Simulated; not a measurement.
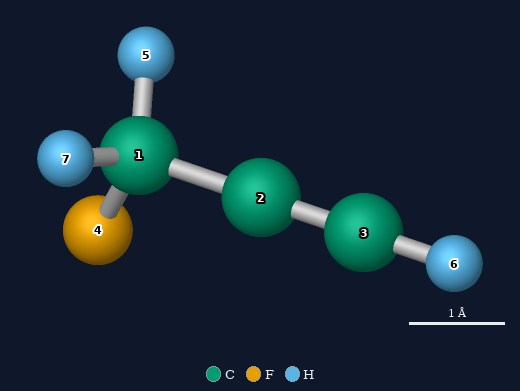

Fig. 1: The input geometry (ball-and-stick view, seen at a tilt; atoms are numbered from 1 in the order of the input). Bond lengths as drawn: C–C 1.22 to 1.46 Å, C–F 1.39 Å and C–H 1.08 to 1.11 Å.

## Geometry relaxation of C$_{3}$H$_{3}$F

System: C$_{3}$H$_{3}$F.
Method: RKS PBE0-D4/def2-TZVP.

Figures and captions count atoms from 1; the log counts them from 0 in places.

## Input
```yaml
crystal:
  periodic: [false, false, false]
  atoms:
    - {symbol: C, position_ang: [-1.007093, -0.724004, -0.156815]}
    - {symbol: C, position_ang: [0.334300, -0.158357, -0.036830]}
    - {symbol: C, position_ang: [1.455759, 0.316404, 0.063137]}
    - {symbol: F, position_ang: [-0.979139, -2.059615, -0.529601]}
    - {symbol: H, position_ang: [-1.591236, -0.152554, -0.915248]}
    - {symbol: H, position_ang: [2.447718, 0.736986, 0.152540]}
    - {symbol: H, position_ang: [-1.543338, -0.634935, 0.816514]}
basis:
  gaussian: {orbitals: def2-TZVP}
hamiltonian: {xc: pbe0, dispersion: d4}
relax: {f_tol: 0.005, max_steps: 200}
```

Machine: 2 threads of Arm Neoverse V2, 23 GiB of memory available, shared host.

Launch command:
```bash
dft run in.yaml --threads 2 --pin off --events-out ev --progress --plain --max-ram 4352MiB
```

## Output
```
Functional definition: PBE0
  name "PBE0"
  cite "Adamo & Barone, J. Chem. Phys. 110, 6158 (1999) doi:10.1063/1.478522"
  cite "Perdew, Burke & Ernzerhof, Phys. Rev. Lett. 77, 3865 (1996) doi:10.1103/PhysRevLett.77.3865"
  parent pbe
  parameter a = 0.25
  parameter kappa = 0.804
  parameter beta = 0.06672455060314922
  exchange = (1 - a)*pbe_x(kappa = kappa, mu = beta*pi^2/3) + a*exact_x
  correlation = pbe_c(beta = beta)
828 factors; their error is unknown
mean field evaluation 1: about -5866.0917 eV, gradient 4.2e1 eV
mean field evaluation 2: about -5866.6538 eV, gradient 3.8e1 eV
mean field evaluation 4: about -5870.1123 eV, gradient 4.2e0 eV
mean field evaluation 8: about -5870.1611 eV, gradient 4.5e-1 eV
mean field evaluation 16: about -5870.1613 eV, gradient 2.2e-5 eV
mean field -5870.16132437 eV, -215.7244497322 hartree, gradient 2.2e-5 eV, S^2 0.000000; 0 other end points of the search recorded, 0 dependent functions left out
the calculation of the forces begins
reference -5870.16134813 eV, -215.7244506055 hartree; 15, 15 occupied and 127, 127 virtual orbitals, 828 factors
relax step   1: F+E_penalty+E_count = -5870.23477489 eV  Δ(F+E_penalty+E_count) = +0.000e0 eV  max|allowed force component| = 1.831e0 eV/Å  Δτ_max = 0.0000 Å  (27 SCF iters, accepted)
these checks for a lower state are left out or cut short: starts, cluster_reference, orbital_swaps, neighbouring_geometries, increment
828 factors; their error is unknown
mean field -5870.21117963 eV, -215.7262818792 hartree, gradient 1.7e-5 eV, S^2 0.000000; 0 other end points of the search recorded, 0 dependent functions left out
the calculation of the forces begins
reference -5870.21120325 eV, -215.7262827472 hartree; 15, 15 occupied and 127, 127 virtual orbitals, 828 factors
relax step   2: F+E_penalty+E_count = -5870.28499378 eV  Δ(F+E_penalty+E_count) = -5.022e-2 eV  max|allowed force component| = 1.764e-1 eV/Å  Δτ_max = 0.0331 Å  (33 SCF iters, accepted)
these checks for a lower state are left out or cut short: starts, cluster_reference, orbital_swaps, neighbouring_geometries, increment
828 factors; their error is unknown
mean field -5870.21295241 eV, -215.7263470278 hartree, gradient 1.6e-5 eV, S^2 0.000000; 0 other end points of the search recorded, 0 dependent functions left out
the calculation of the forces begins
reference -5870.21297597 eV, -215.7263478936 hartree; 15, 15 occupied and 127, 127 virtual orbitals, 828 factors
relax step   3: F+E_penalty+E_count = -5870.28680022 eV  Δ(F+E_penalty+E_count) = -1.806e-3 eV  max|allowed force component| = 3.068e-2 eV/Å  Δτ_max = 0.0056 Å  (34 SCF iters, accepted)
these checks for a lower state are left out or cut short: starts, cluster_reference, orbital_swaps, neighbouring_geometries, increment
828 factors; their error is unknown
mean field evaluation 32: about -5870.2031 eV, gradient 1.9e-4 eV
mean field -5870.21298221 eV, -215.7263481231 hartree, gradient 1.6e-5 eV, S^2 0.000000; 0 other end points of the search recorded, 0 dependent functions left out
the calculation of the forces begins
reference -5870.21300577 eV, -215.7263489888 hartree; 15, 15 occupied and 127, 127 virtual orbitals, 828 factors
relax step   4: F+E_penalty+E_count = -5870.28683044 eV  Δ(F+E_penalty+E_count) = -3.023e-5 eV  max|allowed force component| = 2.204e-2 eV/Å  Δτ_max = 0.0006 Å  (33 SCF iters, accepted)
these checks for a lower state are left out or cut short: starts, cluster_reference, orbital_swaps, neighbouring_geometries, increment
828 factors; their error is unknown
mean field -5870.21302329 eV, -215.7263496327 hartree, gradient 1.6e-5 eV, S^2 0.000000; 0 other end points of the search recorded, 0 dependent functions left out
the calculation of the forces begins
reference -5870.21304684 eV, -215.7263504981 hartree; 15, 15 occupied and 127, 127 virtual orbitals, 828 factors
relax step   5: F+E_penalty+E_count = -5870.28686888 eV  Δ(F+E_penalty+E_count) = -3.843e-5 eV  max|allowed force component| = 1.492e-2 eV/Å  Δτ_max = 0.0019 Å  (32 SCF iters, accepted)
these checks for a lower state are left out or cut short: starts, cluster_reference, orbital_swaps, neighbouring_geometries, increment
828 factors; their error is unknown
mean field -5870.21305269 eV, -215.7263507129 hartree, gradient 1.7e-5 eV, S^2 0.000000; 0 other end points of the search recorded, 0 dependent functions left out
the calculation of the forces begins
reference -5870.21307622 eV, -215.7263515777 hartree; 15, 15 occupied and 127, 127 virtual orbitals, 828 factors
relax step   6: F+E_penalty+E_count = -5870.28688052 eV  Δ(F+E_penalty+E_count) = -1.165e-5 eV  max|allowed force component| = 1.912e-2 eV/Å  Δτ_max = 0.0041 Å  (32 SCF iters, accepted)
these checks for a lower state are left out or cut short: starts, cluster_reference, orbital_swaps, neighbouring_geometries, increment
828 factors; their error is unknown
mean field -5870.21305424 eV, -215.7263507699 hartree, gradient 1.7e-5 eV, S^2 0.000000; 0 other end points of the search recorded, 0 dependent functions left out
the calculation of the forces begins
reference -5870.21307777 eV, -215.7263516349 hartree; 15, 15 occupied and 127, 127 virtual orbitals, 828 factors
relax step   7: F+E_penalty+E_count = -5870.28689314 eV  Δ(F+E_penalty+E_count) = -1.261e-5 eV  max|allowed force component| = 4.407e-3 eV/Å  Δτ_max = 0.0019 Å  (33 SCF iters, accepted)
828 factors; their error is unknown
mean field evaluation 64: about -5870.2131 eV, gradient 1.6e-5 eV
```

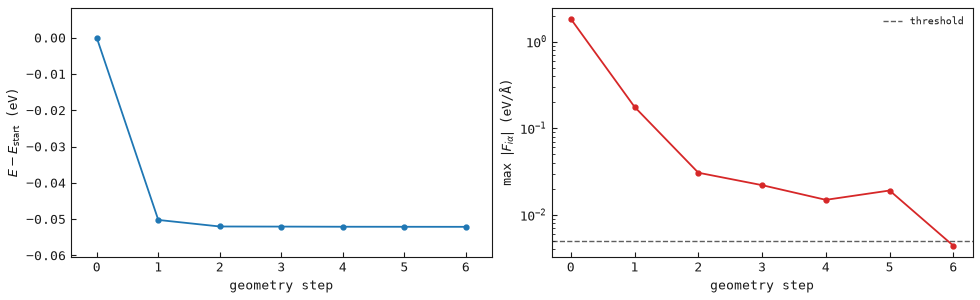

Fig. 2: Progress of the relaxation, step by step (the first geometry is step 0 here and step 1 in the log).

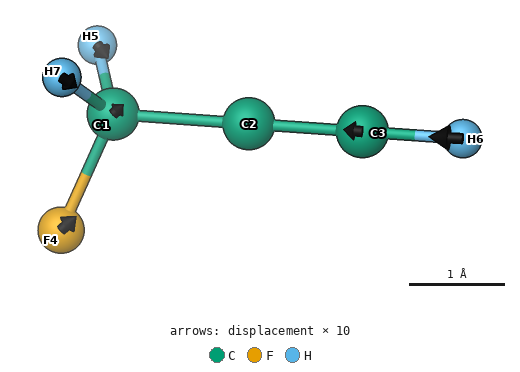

Fig. 3: The starting structure with the displacements as black arrows, magnified 10 times (ball-and-stick view, seen at a tilt). The two geometries are laid on each other by the best rigid fit. The largest move after the best rigid fit is that of H6, 0.038 Å. By element the largest moves are H 0.038 Å, F 0.023 Å, C 0.021 Å. Among the contacts that change: C2–C3 1.222 → 1.199 Å, C1–H5 1.115 → 1.094 Å, C3–H6 1.081 → 1.065 Å, C1–C2 1.461 → 1.452 Å. Over 6 geometry steps the energy falls by 0.052 eV. Largest force component: 1.8 eV/Å at the start, 0.0044 eV/Å at the end. (Atoms are counted from 1 in the order of the input.)

```
mean field -5870.21305424 eV, -215.7263507699 hartree, gradient 1.7e-5 eV, S^2 0.000000; 1 other end points of the search recorded, 0 dependent functions left out
the calculation of the forces begins
reference -5870.21307777 eV, -215.7263516349 hartree; 15, 15 occupied and 127, 127 virtual orbitals, 828 factors
Total energy: -5870.28691667 eV, -215.7290651644 hartree
Atom 0 at    -1.001430    -0.709693    -0.153179 Å, force     0.003216    -0.000344     0.000025 eV/Å
Atom 1 at     0.337541    -0.161238    -0.038101 Å, force    -0.002548     0.001742     0.000346 eV/Å
Atom 2 at     1.435917     0.308872     0.061902 Å, force     0.004407     0.002040     0.000557 eV/Å
Atom 3 at    -0.970614    -2.038605    -0.523953 Å, force    -0.003094     0.002754     0.000802 eV/Å
Atom 4 at    -1.572955    -0.160283    -0.907565 Å, force     0.000220    -0.001680    -0.002639 eV/Å
Atom 5 at     2.413339     0.721902     0.149459 Å, force    -0.002367    -0.001718    -0.000457 eV/Å
Atom 6 at    -1.524826    -0.637031     0.805135 Å, force     0.000166    -0.002795     0.001367 eV/Å
Dipole moment:    -0.029529     0.343638     0.096490 e Å
```

## Trajectory as extended XYZ (Å, eV, eV/Å), 7 frames, from step=1 to step=7
```
7
Properties=species:S:1:pos:R:3:forces:R:3 step=1 energy=-5870.23477
C    -1.0071   -0.7240   -0.1568   -0.3779   0.3842   0.1148
C     0.3343   -0.1584   -0.0368    1.8309   0.6260   0.1210
C     1.4558    0.3164    0.0631   -1.5725  -0.6433  -0.1317
F    -0.9791   -2.0596   -0.5296    0.0161   0.4485   0.1247
H    -1.5912   -0.1526   -0.9152    0.3484  -0.4144   0.3608
H     2.4477    0.7370    0.1525   -0.5692  -0.2382  -0.0510
H    -1.5433   -0.6349    0.8165    0.3243  -0.1628  -0.5385
7
Properties=species:S:1:pos:R:3:forces:R:3 step=2 energy=-5870.28499
C    -1.0021   -0.7115   -0.1536   -0.1172   0.1399   0.0421
C     0.3366   -0.1557   -0.0362   -0.1184  -0.0993  -0.0261
C     1.4377    0.3074    0.0612    0.1701   0.0960   0.0239
F    -0.9667   -2.0408   -0.5247    0.0013   0.0719   0.0199
H    -1.5777   -0.1587   -0.9115    0.1045  -0.1164   0.1307
H     2.4189    0.7212    0.1490   -0.1360  -0.0617  -0.0140
H    -1.5298   -0.6380    0.8094    0.0958  -0.0303  -0.1764
7
Properties=species:S:1:pos:R:3:forces:R:3 step=3 energy=-5870.28680
C    -1.0021   -0.7092   -0.1530    0.0149   0.0303   0.0085
C     0.3356   -0.1563   -0.0364   -0.0098  -0.0307  -0.0099
C     1.4369    0.3072    0.0612   -0.0217   0.0126   0.0059
F    -0.9663   -2.0375   -0.5238   -0.0017  -0.0102  -0.0028
H    -1.5746   -0.1613   -0.9077   -0.0004  -0.0014  -0.0047
H     2.4143    0.7191    0.1486    0.0188   0.0027  -0.0003
H    -1.5268   -0.6381    0.8047   -0.0001  -0.0035   0.0034
7
Properties=species:S:1:pos:R:3:forces:R:3 step=4 energy=-5870.28683
C    -1.0020   -0.7091   -0.1529    0.0064   0.0187   0.0055
C     0.3356   -0.1569   -0.0366    0.0012  -0.0220  -0.0076
C     1.4367    0.3073    0.0612   -0.0061   0.0171   0.0065
F    -0.9668   -2.0375   -0.5238   -0.0014  -0.0089  -0.0024
H    -1.5743   -0.1613   -0.9079   -0.0013   0.0001  -0.0021
H     2.4143    0.7195    0.1487    0.0022  -0.0040  -0.0017
H    -1.5265   -0.6382    0.8049   -0.0011  -0.0010   0.0020
7
Properties=species:S:1:pos:R:3:forces:R:3 step=5 energy=-5870.28687
C    -1.0016   -0.7090   -0.1529   -0.0097  -0.0043  -0.0007
C     0.3362   -0.1585   -0.0372    0.0149  -0.0070  -0.0033
C     1.4363    0.3078    0.0615    0.0033   0.0143   0.0049
F    -0.9684   -2.0379   -0.5238    0.0000   0.0015   0.0004
H    -1.5737   -0.1610   -0.9080   -0.0003   0.0011   0.0010
H     2.4140    0.7205    0.1491   -0.0078  -0.0070  -0.0021
H    -1.5257   -0.6380    0.8051   -0.0003   0.0015  -0.0003
7
Properties=species:S:1:pos:R:3:forces:R:3 step=6 energy=-5870.28688
C    -1.0016   -0.7099   -0.1532    0.0191   0.0104   0.0022
C     0.3381   -0.1616   -0.0382   -0.0167  -0.0069  -0.0012
C     1.4362    0.3093    0.0620    0.0019  -0.0003  -0.0001
F    -0.9725   -2.0385   -0.5239    0.0053  -0.0099  -0.0029
H    -1.5723   -0.1605   -0.9081   -0.0037   0.0040   0.0019
H     2.4134    0.7227    0.1497   -0.0026  -0.0016  -0.0004
H    -1.5243   -0.6375    0.8054   -0.0034   0.0044   0.0006
7
Properties=species:S:1:pos:R:3:forces:R:3 step=7 energy=-5870.28689
C    -1.0014   -0.7097   -0.1532    0.0032  -0.0003   0.0000
C     0.3375   -0.1612   -0.0381   -0.0025   0.0017   0.0003
C     1.4359    0.3089    0.0619    0.0044   0.0020   0.0006
F    -0.9706   -2.0386   -0.5240   -0.0031   0.0028   0.0008
H    -1.5730   -0.1603   -0.9076    0.0002  -0.0017  -0.0026
H     2.4133    0.7219    0.1495   -0.0024  -0.0017  -0.0005
H    -1.5248   -0.6370    0.8051    0.0002  -0.0028   0.0014
```

## Summary

| quantity | value |
| --- | --- |
| outcome | converged |
| total energy | −5870.2869 eV |
| mean-field energy | −5870.2131 eV |
| dispersion energy | −0.0738 eV |
| SCF solution under orbital rotations | stable |
| largest force (length of the vector) at the end | 0.005 eV/Å |
| dipole moment | 1.72 D |
| wall time | 12 s (CPU time 22 s) |
| peak memory | 0.23 GiB |
